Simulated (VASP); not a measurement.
# Mg on the Ga site in GaN, part 6 of 9

Wanted: what Mg on the Ga site costs in GaN and how the lattice relaxes round it. The start is a cell from a database of measured crystal structures.

VASP 6.6.1, plane waves and PAW; the level of theory is named at each step.

So far. Step 6 (Reference Ga): The run ended after 3 ionic steps, 0.001 eV below its first step, once forces and stress met EDIFFG = -0.02. Step 6 (Reference Ga): Energy at zero smearing: -13.35485 eV.

The database entry behind the starting cell differs from later determinations by our own check (about 0.3 % short, ideal inner coordinate), so it need not match the best structure at ambient conditions.

## (7) Relaxing the atoms

This step: PBEsol; plane waves and PAW (N) (VASP 6.6.1).

System of this step: N2. The cell holds 2 atoms: 2 N. Cell: a = 11.000 Å, b = 11.500 Å, c = 14.000 Å, α = 90.0°, β = 90.0°, γ = 90.0°. Vacuum lies along a, b and c.

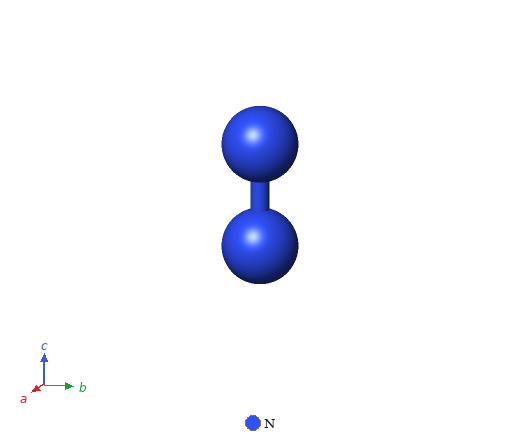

The cell of this step (nitrogen blue).

N is not exchanged here; its energy serves the host's formation enthalpy.

File INCAR:

```
SYSTEM = N
PREC = Normal
ENCUT = 400
EDIFF = 1E-05
NELM = 120
ISMEAR = 0
SIGMA = 0.01
LREAL = Auto
ALGO = Fast
GGA = PS
NBANDS = 11
LORBIT = 11
LWAVE = .FALSE.
LCHARG = .FALSE.
IBRION = 2
NSW = 20
ISIF = 2
EDIFFG = -0.03
POTIM = 0.4
MAXMIX = 40
ISYM = 0
```

File POSCAR:

```
N
1.0
   11.0000000000      0.0000000000      0.0000000000
    0.0000000000     11.5000000000      0.0000000000
    0.0000000000      0.0000000000     14.0000000000
N
2
Direct
    0.5000000000      0.5000000000      0.4607142900
    0.5000000000      0.5000000000      0.5392857100
```

File KPOINTS:

```
Automatic mesh
0
Gamma
1 1 1
0 0 0
```

Potentials, in the order of the species: N (PBE family, release 64).

Run with:

```
$ export OMP_NUM_THREADS=5
$ mpirun -np 1 vasp_gam
```

The program printed:

```text
[banner, memory and clock lines left out]
running    1 mpi-ranks, on    1 nodes
 distrk:  each k-point on    1 cores,    1 groups
 distr:  one band on    1 cores,    1 groups
 Offloading initialized ...    1 GPUs detected
 POSCAR found type information on POSCAR N
 POSCAR found :  1 types and       2 ions
 [... a notice as in an earlier step ...]

 [... a notice as in an earlier step ...]

 LDA part: xc-table for (Slater+PW92), standard interpolation
 POSCAR, INCAR and KPOINTS ok, starting setup
 FFT: planning ... GRIDC
 FFT: planning ... GRID_SOFT
 FFT: planning ... GRID
 WAVECAR not read
 entering main loop
       N       E                     dE             d eps       ncg     rms          rms(c)
DAV:   1     0.100109081796E+03    0.10011E+03   -0.20089E+03    30   0.382E+02
DAV:   2     0.209127150114E+02   -0.79196E+02   -0.78811E+02    41   0.786E+01
DAV:   3    -0.151736218506E+02   -0.36086E+02   -0.36053E+02    36   0.762E+01
DAV:   4    -0.178542879199E+02   -0.26807E+01   -0.26805E+01    30   0.235E+01
DAV:   5    -0.178582649490E+02   -0.39770E-02   -0.39770E-02    36   0.109E+00    0.803E+00
RMM:   6    -0.171620919591E+02    0.69617E+00   -0.81900E-01    22   0.587E+00    0.458E+00
RMM:   7    -0.170026089110E+02    0.15948E+00   -0.11124E+00    22   0.662E+00    0.112E+00
RMM:   8    -0.169974225208E+02    0.51864E-02   -0.18722E-01    22   0.313E+00    0.432E-01
RMM:   9    -0.169919922499E+02    0.54303E-02   -0.20579E-02    22   0.110E+00    0.608E-02
RMM:  10    -0.169937852375E+02   -0.17930E-02   -0.74054E-03    22   0.525E-01    0.103E-01
RMM:  11    -0.169945439662E+02   -0.75873E-03   -0.11961E-03    22   0.263E-01    0.165E-02
RMM:  12    -0.169948498657E+02   -0.30590E-03   -0.14582E-04    22   0.801E-02    0.127E-02
RMM:  13    -0.169958797304E+02   -0.10299E-02   -0.18040E-04    21   0.679E-02    0.939E-03
RMM:  14    -0.169960132413E+02   -0.13351E-03   -0.94997E-05    20   0.338E-02    0.434E-03
RMM:  15    -0.169963149806E+02   -0.30174E-03   -0.31379E-05    21   0.322E-02    0.918E-03
RMM:  16    -0.169963644273E+02   -0.49447E-04   -0.14461E-05    18   0.212E-02    0.197E-03
RMM:  17    -0.169964112368E+02   -0.46810E-04   -0.83801E-06    17   0.166E-02    0.471E-03
RMM:  18    -0.169964172183E+02   -0.59814E-05   -0.75830E-07    17   0.621E-03
   1 F= -.16996417E+02 E0= -.16996417E+02  d E =-.169964E+02
 curvature:   0.00 expect dE= 0.000E+00 dE for cont linesearch  0.000E+00
 trial: gam= 0.00000 g(F)=  0.512E+00 g(S)=  0.000E+00 ort = 0.000E+00 (trialstep = 0.100E+01)
 search vector abs. value=  0.512E+00
 bond charge predicted
       N       E                     dE             d eps       ncg     rms          rms(c)
DAV:   1    -0.155945290132E+02    0.14019E+01   -0.10140E+02    22   0.807E+01    0.400E+00
RMM:   2    -0.153492888382E+02    0.24524E+00   -0.16627E+00    22   0.934E+00    0.102E+00
RMM:   3    -0.153719795234E+02   -0.22691E-01   -0.17474E-01    22   0.355E+00    0.568E-01
RMM:   4    -0.153718054781E+02    0.17405E-03   -0.17841E-02    22   0.119E+00    0.942E-02
RMM:   5    -0.153774841613E+02   -0.56787E-02   -0.62519E-03    23   0.512E-01    0.103E-01
RMM:   6    -0.153781772835E+02   -0.69312E-03   -0.46145E-04    22   0.186E-01    0.863E-02
RMM:   7    -0.153781695129E+02    0.77707E-05   -0.12448E-04    22   0.870E-02    0.436E-02
RMM:   8    -0.153783963348E+02   -0.22682E-03   -0.11385E-04    22   0.683E-02    0.131E-02
RMM:   9    -0.153785724702E+02   -0.17614E-03   -0.28829E-05    21   0.356E-02    0.559E-03
RMM:  10    -0.153786277055E+02   -0.55235E-04   -0.23055E-05    20   0.279E-02    0.375E-03
RMM:  11    -0.153786544730E+02   -0.26768E-04   -0.46897E-06    17   0.134E-02    0.496E-03
RMM:  12    -0.153786622017E+02   -0.77287E-05   -0.13068E-06    17   0.798E-03
   2 F= -.15378662E+02 E0= -.15378662E+02  d E =0.161776E+01
[...]
3 F= -.17016267E+02 E0= -.17016267E+02  d E =-.198502E-01
[...]
4 F= -.17016428E+02 E0= -.17016428E+02  d E =-.200104E-01
 curvature:  -0.04 expect dE=-0.389E-05 dE for cont linesearch -0.389E-05
 ZBRENT: interpolating
 opt :   0.0789  next Energy=   -17.016432 (dE=-0.200E-01)
 bond charge predicted
       N       E                     dE             d eps       ncg     rms          rms(c)
DAV:   1    -0.170164280549E+02   -0.14740E-05   -0.25311E-04    22   0.133E-01    0.689E-03
RMM:   2    -0.170164278784E+02    0.17646E-06   -0.94723E-06    17   0.206E-02
   5 F= -.17016428E+02 E0= -.17016428E+02  d E =-.200107E-01
 curvature:  -0.05 expect dE=-0.227E-05 dE for cont linesearch -0.227E-05
 trial: gam=-0.00945 g(F)=  0.466E-04 g(S)=  0.000E+00 ort = 0.489E-02 (trialstep = 0.816E+00)
 search vector abs. value=  0.435E-08
 reached required accuracy - stopping structural energy minimisation
```

It took 9.8 s on 1 × NVIDIA H100 80GB HBM3, 81559 MiB with 1 MPI rank of AMD EPYC 7R13 (Zen 3), card shared with another run, shared host; peak memory 1.8 GiB.

From OUTCAR (step 7):

```text
   k-points           NKPTS =      1   k-points in BZ     NKDIM =      1   number of bands    NBANDS=     11

   ENCUT  =  400.0 eV  29.40 Ry    5.42 a.u.  17.94 18.75 22.83*2*pi/ulx,y,z

   NELECT =      10.0000    total number of electrons

 E-fermi :  -9.9483

 k-point     1 :       0.0000    0.0000    0.0000
  band No.  band energies     occupation
      1     -28.0562      2.00000
      2     -13.4065      2.00000
      3     -11.4852      2.00000
      4     -11.4841      2.00000
      5     -10.0420      2.00000
      6      -2.0843      0.00000
      7      -2.0831      0.00000
      8      -0.1563      0.00000
      9       0.6130      0.00000
     10       0.6176      0.00000
    ...

  Total       -1.0547458     -1.0152102     -1.2172615      0.0000006     -0.0000014      0.0000055
  in kB       -0.9542009     -0.9184341     -1.1012246      0.0000006     -0.0000013      0.0000050
  external PRESSURE =      -0.9912865 kB  Pullay stress =       0.0000000 kB

 POSITION                                       TOTAL-FORCE (eV/Angst)
 -----------------------------------------------------------------------------------
      5.50000      5.75000      6.44216         0.000002     -0.000000     -0.024577
      5.50000      5.75000      7.55784        -0.000002      0.000000      0.024577
 -----------------------------------------------------------------------------------
    total drift:                               -0.000003     -0.000003      0.000054

  FREE ENERGIE OF THE ION-ELECTRON SYSTEM (eV)
  ---------------------------------------------------
  free  energy   TOTEN  =       -17.0164278784 eV

  energy  without entropy=      -17.0164278784  energy(sigma->0) =      -17.01642788

[... 2 parts as in an earlier step ...]

[... 6 further parts left out ...]
```

Relaxation path:

```
step  energy less that of the first step (eV)  largest force (eV/Å)
   1                                   0.0000                2.5752
   2                                   1.6178               14.1281
   3                                  -0.0198                0.2037
   4                                  -0.0200                0.0354
   5                                  -0.0200                0.0246
```

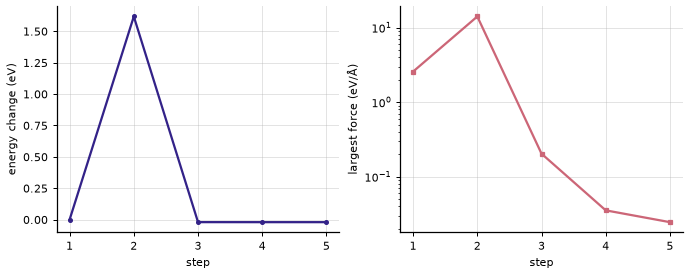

Energy and largest force along the relaxation.

The relaxed structure:

```
N
1.0
    11.00000    0.00000    0.00000
     0.00000   11.50000    0.00000
     0.00000    0.00000   14.00000
N
2
Direct
  0.50000 0.50000 0.46015
  0.50000 0.50000 0.53985
```

This step gave:

* electronic cycles: 45
* electrons: 10
* free energy (TOTEN): -17.02 eV
* gap between the highest filled and lowest empty level: 7.958 eV

The run ended after 5 ionic steps, 0.020 eV below its first step, once the forces on the free atoms met EDIFFG = -0.03.

Energy at zero smearing: -17.01643 eV.

[end of part 6 of 9]

[Lines on the potential files, build, host, timing and source positions are cut from VASP's logs without a mark.]

[Logs are printed without paths, hosts, clocks, repeated set-up lines and the standing remarks that a program may print on its own settings, such as how far it seeks lower states.]

[Hosts, paths, dates, database ids (printed as entryN), source tags and the programs' standing remarks are cut or masked in the printed files.]

[Runs that stopped without an error message from VASP are left out.]

[In band tables of VASP the shares of atoms and orbitals are scaled to a sum of 1 inside the atoms' spheres.]
